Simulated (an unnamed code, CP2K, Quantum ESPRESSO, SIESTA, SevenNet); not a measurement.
# Amorphous ZrO2 at 5.20 g/cm³ (84 atoms): relaxed, then solved by several programs

Aim: relax amorphous ZrO2 at 5.20 g/cm³ (84 atoms), then compare forces, pressure and levels from several programs at that geometry.

All numbers are calculated, not measured.

## (1) Set-up

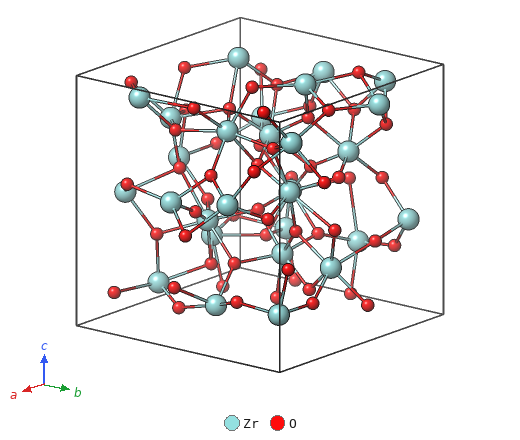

The cell (zirconium light teal, oxygen red). Some periodic images of atoms are drawn too.

The cell holds 84 atoms (28 Zr and 56 O), with edges of 10.33, 10.33 and 10.33 Å. Recipe: 84 atoms (28 Zr, 56 O) placed at random at 5.2 g/cm³, melted at 5000 K for 10 ps at fixed volume with the Morse and Coulomb pair potential with partial charges (Pedone, Malavasi, Menziani, Cormack and Segre, J. Phys. Chem. B 110, 11780 (2006)). Quenched from 5000 K to 300 K at 50 K/ps and fixed volume, held 5 ps, then minimised at fixed cell. Then the atoms were relaxed with SevenNet 0 in the fixed cell. Then the atoms were relaxed with CP2K double zeta, PBE.

## (2) The relaxation

CP2K double zeta (DZVP-MOLOPT-SR, GTH-PBE potentials, 480 Ry; k-points Γ) took 55 geometry steps and reached its thresholds. It started from the geometry that SevenNet 0 had relaxed.

```tsv
	before	after
energy (meV/atom)	0	-4.6
Zr-O bonds under 2.82 Å	177 at 2.171 Å	178 at 2.171 Å
```

Atoms moved by 0.06 Å r.m.s. and 0.21 Å at most, with the common shift taken off.

## (3) Structure of the relaxed cell

Density 5.20 g/cm³, 13.12 Å³ an atom.

Pair distribution functions g(r), in bins of 0.2 Å:

```tsv
r (Å)	total	O-O	O-Zr	Zr-Zr
1.90	0.13	0.00	0.29	0.00
2.10	3.37	0.00	7.58	0.00
2.30	1.01	0.00	2.27	0.00
2.50	0.47	0.61	0.45	0.00
2.70	1.20	2.62	0.08	0.00
2.90	1.25	2.75	0.07	0.00
3.10	0.79	1.55	0.17	0.23
3.30	0.93	1.20	0.25	2.56
3.50	0.93	0.75	0.66	2.74
3.70	0.84	0.48	0.93	1.95
3.90	1.03	0.64	1.13	2.21
4.10	1.16	1.24	1.03	1.28
4.30	1.04	0.73	1.42	0.73
4.50	0.82	0.56	1.21	0.33
4.70	1.08	0.68	1.62	0.46
4.90	0.96	0.79	1.22	0.65
5.10	1.04	1.18	0.97	0.77
```

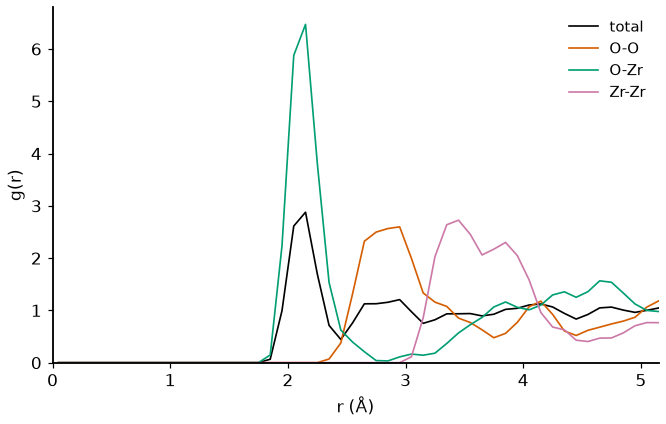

Pair distribution functions, lightly smoothed.

Bonds by pair of elements; cutoffs follow the first minimum of g(r), held within bounds set by covalent radii, and pairs that aren't listed don't count as bonded:

```tsv
pair A-B	cutoff (Å)	bonds	mean length (Å)	spread (Å)	shortest (Å)	B about A	A about B
O-Zr	2.82	178	2.17	0.132	1.91	3.18	6.36
```

How many atoms have how many bonded neighbours:

```tsv
element	mean	2	3	4	6	7	8
O	3.18	3	40	13	0	0	0
Zr	6.36	0	0	0	19	8	1
```

Bond angles (no mean is given where the spread exceeds 20°):

```tsv
angle	count	mean (°)	spread (°)
O-Zr-O	481	-	-
Zr-O-Zr	201	114	17
```

Bond length by coordination (bonds to H left out):

```tsv
element	coordination	atoms	mean bond length (Å)
O	2	3	1.99
O	3	40	2.14
O	4	13	2.27
Zr	6	19	2.15
Zr	7	8	2.20
Zr	8	1	2.26
```

First main peaks of g(r), for some of the pairs, lie near 2.9 Å (O-O), 2.1 Å (O-Zr) and 3.4 Å (Zr-Zr). Counting bonds as in the table, 71 % of O atoms have 3 and 68 % of Zr atoms have 6 bonded neighbours. Bonds at O atoms with 2 neighbours average 1.99 Å, against 2.27 Å at those with 4.

## (4) The plane-wave reference

Quantum ESPRESSO 7.5: Kohn-Sham DFT, PBE, SSSP efficiency 1.3.0 pseudopotentials, plane waves. Its input for the relaxed cell:

```
&control
  calculation = 'scf'
  pseudo_dir = './pseudo'
  outdir = './tmp'
  disk_io = 'none'
  tprnfor = .true.
  tstress = .true.
/
&system
  ibrav = 0
  nat = 84
  ntyp = 2
  ecutwfc = 60
  ecutrho = 480
  nosym = .true.
  occupations = 'smearing'
  smearing = 'fd'
  degauss = 0.003675
/
&electrons
  conv_thr = 4.2e-07
  electron_maxstep = 100
  mixing_beta = 0.4
  mixing_mode = 'plain'
  diagonalization = 'david'
/
ATOMIC_SPECIES
Zr 91.224 Zr.upf
O 15.999 O.upf
CELL_PARAMETERS angstrom
10.32830 0.00000 0.00000
0.00000 10.32830 0.00000
0.00000 0.00000 10.32830
ATOMIC_POSITIONS crystal
Zr 0.88893 0.37514 0.53718
Zr 0.76097 0.86591 0.83658
Zr 0.68427 0.48876 0.79566
[... 79 atom lines left out ...]
O 0.50676 0.68163 0.38990
O 0.57601 0.16590 0.56420
K_POINTS gamma
```

It took 2.1 min on 8 MPI ranks of Arm Neoverse V2, shared host; peak memory 4.1 GiB; 17 min of CPU time.

## (5) Side by side

CPU times are from a shared host and are rough.

```
                level                    basis or training data  k-points  own r.m.s. force (meV/Å)  difference from the reference (meV/Å)  pressure (GPa)  Kohn-Sham gap (eV)  CPU time  memory (GiB)
              QE, PBE   plane waves, SSSP efficiency, 60/480 Ry         Γ                        54                                      -           -2.99                3.45    17 min           4.1
CP2K triple zeta, PBE     TZV2P-UZH, GTH-PBE potentials, 600 Ry         Γ                        69                                     51           -0.89                3.51         -             -
      SIESTA DZP, PBE  DZP orbitals, shift 0.01 Ry, mesh 400 Ry         Γ                       146                                    141           -0.53                3.23         -             -
           SevenNet 0        trained on PBE(+U) plane-wave data         -                       157                                    150            1.27                   -         -             -
```

The gap is the spacing of the highest filled and lowest empty Kohn-Sham level on the mesh; a dash marks partly filled levels, a spacing under 0.15 eV or a method without such levels.

## (6) Findings

Relaxation in the fixed cell lowers the energy by 5 meV/atom at its own level and moves atoms by up to 0.21 Å. By the cutoffs of the final cell 1 bond formed and 0 were lost, leaving 178. The reference finds an r.m.s. force of 54 meV/Å there and a pressure of -2.99 GPa, at a geometry that CP2K double zeta made.

Forces differ from the reference's by 51 meV/Å (CP2K triple zeta, PBE), 141 meV/Å (SIESTA DZP, PBE) and 150 meV/Å (SevenNet 0). CP2K double zeta is at its own minimum here, so the reference's force is itself a measure of how the two differ. Pressures lie +4.3 GPa (SevenNet 0), +2.1 GPa (CP2K triple zeta, PBE) and +2.5 GPa (SIESTA DZP, PBE) from the reference's. The highest filled and lowest empty levels lie 3.45 eV apart in the reference, against 3.51 eV in CP2K triple zeta, PBE and 3.23 eV in SIESTA DZP, PBE. Counting bonds as in the table, 71 % of O atoms have 3 and 68 % of Zr atoms have 6 bonded neighbours.

**Limits.** The density was set by the recipe and held. One sample of a disordered cell; defect or tail levels can set the gap. Gaps are read on the mesh, which holds the band edges only if they fold onto it, and semilocal functionals tend to put them under measured ones. The quench rate of 50 K/ps is many orders above laboratory rates, so the cell is likely richer in defects and strain than a real sample. The reference samples only Γ, in a cell whose shortest periodic width is 10 Å. The plane-wave runs aren't exact: their cutoffs and mesh weren't converged further here. SIESTA's automatically made basis is far from complete, and its potentials were converted by us (checked for H, C, O, Si, Ge and Ca alone). Where levels are smeared, the DFT runs use Fermi–Dirac occupations at 580 K (0.05 eV), and energies are free energies.

[Logs are printed without paths, hosts, clocks, repeated set-up lines and the standing remarks that a program may print on its own settings, such as how far it seeks lower states.]

[Hosts, paths, dates, database ids (printed as entryN), source tags and the programs' standing remarks are cut or masked in the printed files.]
